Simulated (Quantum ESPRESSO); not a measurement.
## A series of single points on CoH3

System: CoH3 (4 atoms in the cell).
Method: Kohn-Sham DFT of a periodic cell, PBE, SSSP 1.3 efficiency PBE, spin-polarised (Quantum ESPRESSO 7.5).

The 7 runs differ only in the geometry, by an even scaling of the cell at fixed fractional positions. The structure derives from a Materials Project entry.

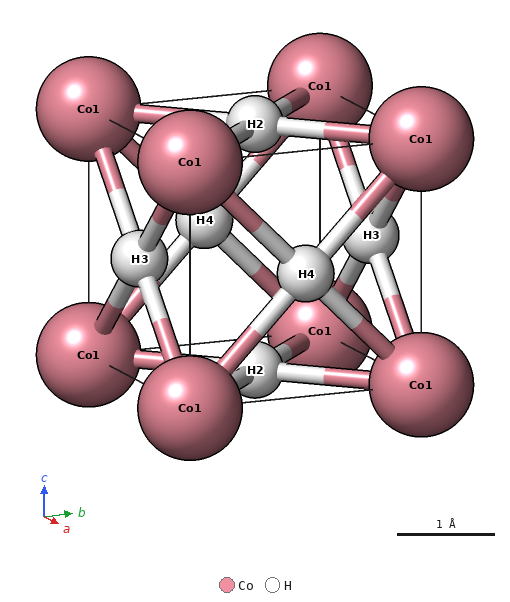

Figure 1. The structure of run 4 (ball-and-stick view of the cell of the calculation, seen slightly off an axis; atoms are numbered from 1 in the order of the input). An atom can appear more than once, as a periodic image.

**Input file of run 4**
```
&CONTROL
  calculation = 'scf'
  prefix = 'pwscf'
  outdir = './tmp'
  pseudo_dir = './pseudo'
  tprnfor = .true.
  tstress = .true.
  disk_io = 'low'
/
&SYSTEM
  ibrav = 0
  nat = 4
  ntyp = 2
  ecutwfc = 60
  ecutrho = 480
  nbnd = 19
  occupations = 'smearing'
  smearing = 'fd'
  degauss = 0.00367493
  nspin = 2
  starting_magnetization(1) = 0.1176
  starting_magnetization(2) = 0
/
&ELECTRONS
  conv_thr = 8d-10
  electron_maxstep = 120
  mixing_beta = 0.3
/
ATOMIC_SPECIES
Co    58.9332 Co_pbe_v1.2.uspp.F.UPF
H      1.0080 H.pbe-rrkjus_psl.1.0.0.UPF
CELL_PARAMETERS angstrom
   2.6113350000    0.0000000000    0.0000000000
   0.0000000000    2.6113350000    0.0000000000
   0.0000000000    0.0000000000    2.6113350000
ATOMIC_POSITIONS crystal
Co     0.0000000000    0.0000000000    0.0000000000
H      0.5000000000    0.5000000000    0.0000000000
H      0.5000000000    0.0000000000    0.5000000000
H      0.0000000000    0.5000000000    0.5000000000
K_POINTS automatic
10 10 10 0 0 0
```

**File pp_density.in of run 4**
```
&INPUTPP
  prefix = 'pwscf'
  outdir = './tmp'
  filplot = 'density.dat'
  plot_num = 0
/
&PLOT
  nfile = 1
  filepp(1) = 'density.dat'
  iflag = 3
  output_format = 6
  fileout = 'density.cube'
/
```

**File pp_potential.in of run 4**
```
&INPUTPP
  prefix = 'pwscf'
  outdir = './tmp'
  filplot = 'potential.dat'
  plot_num = 11
/
&PLOT
  nfile = 1
  filepp(1) = 'potential.dat'
  iflag = 3
  output_format = 6
  fileout = 'potential.cube'
/
```

**File pp_spin.in of run 4**
```
&INPUTPP
  prefix = 'pwscf'
  outdir = './tmp'
  filplot = 'spin.dat'
  plot_num = 6
/
&PLOT
  nfile = 1
  filepp(1) = 'spin.dat'
  iflag = 3
  output_format = 6
  fileout = 'spin.cube'
/
```

Command:
```bash
OMP_NUM_THREADS=1 pw.x -in pw.in > pw.out
OMP_NUM_THREADS=1 pp.x -in pp_density.in > pp_density.out
OMP_NUM_THREADS=1 pp.x -in pp_potential.in > pp_potential.out
OMP_NUM_THREADS=1 pp.x -in pp_spin.in > pp_spin.out
```

Run 3 has the same physical settings and fractional positions; its lattice vectors (Å) are:
```
   2.593809    0.000000    0.000000
   0.000000    2.593809    0.000000
   0.000000    0.000000    2.593809
```

**Results, with one run withheld**

| run | volume per atom (Å³) | free energy per atom, from the lowest run given (meV) | pressure (GPa) |
| --- | --- | --- | --- |
| 1 | 4.185 | 11.74 | 14.77 |
| 2 | 4.274 | 5.05 | 9.34 |
| 3 | 4.363 | ? | ? |
| 4 | 4.452 | 0.00 | 0.03 |
| 5 | 4.541 | 1.10 | −4.00 |
| 6 | 4.630 | 4.32 | −7.61 |
| 7 | 4.719 | 9.44 | −10.86 |

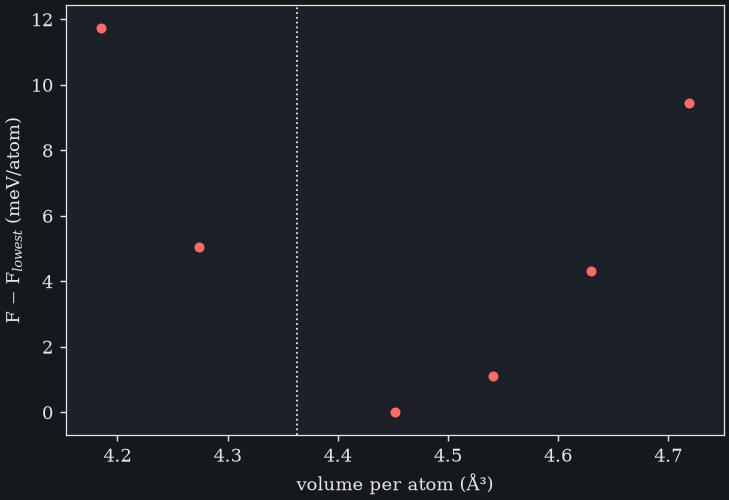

Figure 2. Free energy per atom of the runs given; the dotted line marks run 3.

Estimate the energy of run 3 from the others.

A cubic polynomial in V^(−2/3) (the Birch–Murnaghan form), fitted to the 6 runs given, misses them by under 0.01 meV per atom. With x = V^(−2/3) − 0.36906 Å⁻², it reads F = 0.0057799 − 38.756 x + 48108 x² + 6782.4 x³ (meV per atom). At run 3 it gives 1.23 meV per atom, and the run itself gives 1.23. The slope of the fit gives a pressure −dF/dV of 4.47 GPa there, and the run prints 4.43 GPa. The fit has its minimum at 4.453 Å³ per atom, where V d²F/dV² gives 210 GPa: the bulk modulus at this level, since symmetry fixes the shape and the positions.

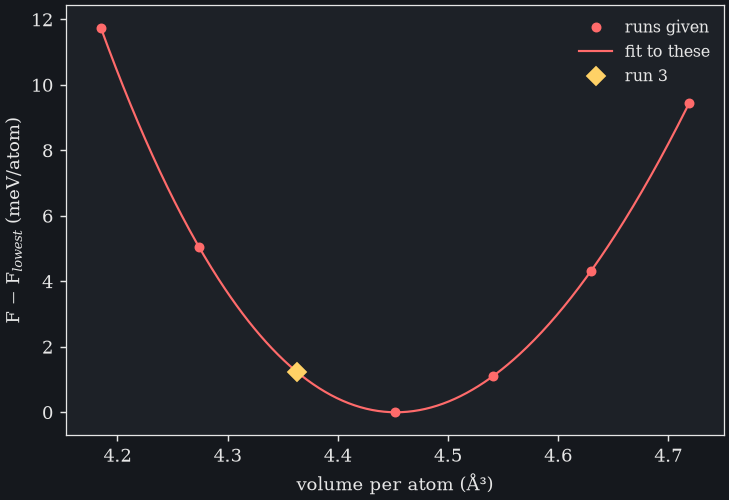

Figure 3. The fit and the withheld run.

**Some lines of the output (run 3)**
```
[...]
     total energy              =    -301.91151522 Ry
     total energy              =    -301.91204805 Ry
     total energy              =    -301.91241528 Ry
     total energy              =    -301.91242089 Ry
     total energy              =    -301.91278637 Ry
     total energy              =    -301.91278345 Ry
     total energy              =    -301.91279549 Ry
     total energy              =    -301.91279567 Ry
     total energy              =    -301.91279569 Ry
     the Fermi energy is    14.0853 ev
!    total energy              =    -301.91279569 Ry
     The total energy is F=E-TS. E is the sum of the following terms:
     Computing stress (Cartesian axis) and pressure
          total   stress  (Ry/bohr**3)                   (kbar)     P=       44.27
```

Timing: 7 timed runs behind this (PBE single point; inputs of 4 atoms) took 21 to 28 s of wall time each (median 24 s), on one thread of Intel Xeon Platinum 8488C (Sapphire Rapids). The hosts were shared with other jobs, which can slow a run.
